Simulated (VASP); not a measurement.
# PbF2 (Fluorocronite) with PBE: from relaxation to properties

What structure does PbF2 (Fluorocronite) take at this level, and what are its properties? The steps: full relaxation (PBE), second relaxation, single point with fields (PBE), bands along the symmetry lines (PBE), density of states (PBE), optical spectrum (PBE), response to an electric field (PBE), volume scan with PBE, fit for PBE and relaxing the atoms (PBE), changed input. The start is a cell from a database of measured crystal structures.

Program: VASP 6.6.1. Level of theory: PBE; plane waves and PAW (Pb_d, F). Results are calculated unless marked as measured.

## Step 1: The structure

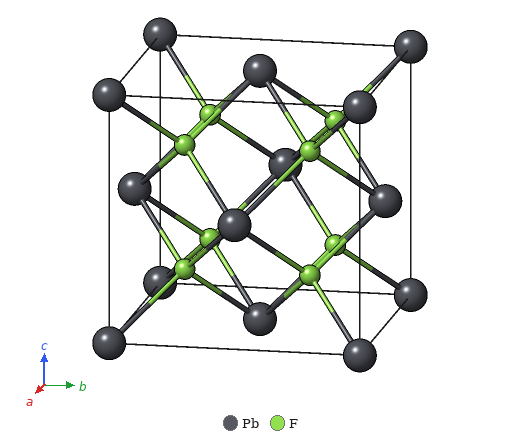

Start, viewed slightly off an axis; lead dark grey, fluorine green. This picture shows the conventional cell, with its axes. Some periodic images of atoms are drawn too.

Coordinates:

```cif
data_structure
_symmetry_space_group_name_H-M 'Fm-3m'
_symmetry_Int_Tables_number 225
_cell_length_a 5.9397
_cell_length_b 5.9397
_cell_length_c 5.9397
_cell_angle_alpha 90.000
_cell_angle_beta 90.000
_cell_angle_gamma 90.000
_cell_volume 209.55
loop_
_atom_site_label
_atom_site_type_symbol
_atom_site_symmetry_multiplicity
_atom_site_Wyckoff_symbol
_atom_site_fract_x
_atom_site_fract_y
_atom_site_fract_z
_atom_site_occupancy
Pb1 Pb 4 a 0.00000 0.00000 0.00000 1
F1 F 8 c 0.25000 0.75000 0.75000 1
```

## Step 2: Full relaxation (PBE)

Properties are meant for the cell that this level of theory prefers, so cell and atoms are relaxed first (ISIF = 3) until forces and stress are small; EDIFFG sets the threshold. PBE, the usual starting point, adds the gradient of the density.

INCAR reads:

```
SYSTEM = PbF2
PREC = Accurate
ENCUT = 520
EDIFF = 1E-06
NELM = 100
ISMEAR = 0
SIGMA = 0.05
LREAL = .FALSE.
ALGO = Normal
GGA = PE
NBANDS = 20
LORBIT = 11
LWAVE = .FALSE.
LCHARG = .FALSE.
KPAR = 2
IBRION = 2
NSW = 60
ISIF = 3
EDIFFG = -0.01
```

POSCAR reads:

```
PbF2
1.0
    0.0000000000      2.9698500000      2.9698500000
    2.9698500000      0.0000000000      2.9698500000
    2.9698500000      2.9698500000      0.0000000000
Pb F
1 2
Direct
    0.0000000000      0.0000000000      0.0000000000
    0.2500000000      0.2500000000      0.2500000000
    0.7500000000      0.7500000000      0.7500000000
```

KPOINTS reads:

```
Automatic mesh
0
Gamma
7 7 7
0 0 0
```

PAW data sets: Pb_d and F (PBE family, release 64).

Run with:

```console
$ mpirun -np 2 vasp_std
```

Planned after this: second relaxation; single point with fields (PBE); bands along the symmetry lines (PBE); density of states (PBE); optical spectrum (PBE); response to an electric field (PBE); volume scan with PBE, volume scale 0.94; volume scan with PBE, volume scale 0.96; volume scan with PBE, volume scale 0.98; volume scan with PBE, volume scale 1; volume scan with PBE, volume scale 1.02; volume scan with PBE, volume scale 1.04; volume scan with PBE, volume scale 1.06; side by side; fit for PBE; relaxing the atoms (PBE), changed input.

Before running: what should come out for the relaxed volume; band gap; and electronic dielectric constant, mean?

With PBE, PbF2 (Fluorocronite) relaxes to 17.94 Å³/atom in space group Fm-3m (held by the symmetry of the run), has an indirect gap of 4.42 eV and has a bulk modulus of 66.6 GPa. Against the listed cell the volume lies +2.7 %. Not obtained: relaxing the atoms (PBE), changed input, because the run crashed.

* relaxed volume: 17.94 Å³/atom
* band gap: 4.42 eV, indirect (least direct gap of that run 4.56 eV)
* gap among the points of the DOS mesh alone, an upper bound: 4.43 eV
* strongest peak of ε2, mean over directions: 7.70 eV
* ε1 at zero frequency, no local fields, mean: 3.53
* electronic dielectric constant, mean: 3.29
* bulk modulus from the fit: 66.6 GPa
* volume from the fit: 18.0 Å³/atom

Bands along the symmetry lines (PBE): On this path the gap is indirect, 4.42 eV, with the valence top at W and the conduction bottom at X. The least direct gap is 4.56 eV. Response to an electric field (PBE): The electronic dielectric tensor with local fields is isotropic, 3.29. Response to an electric field (PBE): Mean Born effective charge: Pb1 3.16, F2 -1.58 e. Spin-orbit coupling is left out, and with elements this heavy it would split and shift bands near the edges, and it can change the kind of a small gap. No search among competing phases was made, and a listed structure need not be the one stable at ambient conditions. All values are for a static lattice at zero temperature.

Wall times in the study that this comes from, which may hold more runs than are used here (VASP, PBE, PbF2, 3 atoms, cutoff 520 eV), all on 2 MPI ranks of AMD EPYC 7R43 (Zen 3), shared host:

| run | k-mesh | runs | wall time |
| --- | --- | --- | --- |
| cell relaxation | 7×7×7 | 2 | 20 to 40 s each |
| SCF | 7×7×7 | 7 | 17 to 26 s each |
| SCF and bands | 7×7×7 | 1 | 2.4 min |
| SCF and DOS | 10×10×10 | 1 | 58 s |
| SCF and optical response | 10×10×10 | 1 | 76 s |
| dielectric response | 10×10×10 | 1 | 12 min |

[Lines on the potential files, build, host, timing and source positions are cut from VASP's logs without a mark.]

[Logs are printed without paths, hosts, clocks, repeated set-up lines and the standing remarks that a program may print on its own settings, such as how far it seeks lower states.]

[Hosts, paths, dates, database ids (printed as entryN), source tags and the programs' standing remarks are cut or masked in the printed files.]

[A measured line is paired with the nearest computed mode of its activity, which favours agreement.]

[In band tables of VASP the shares of atoms and orbitals are scaled to a sum of 1 inside the atoms' spheres.]
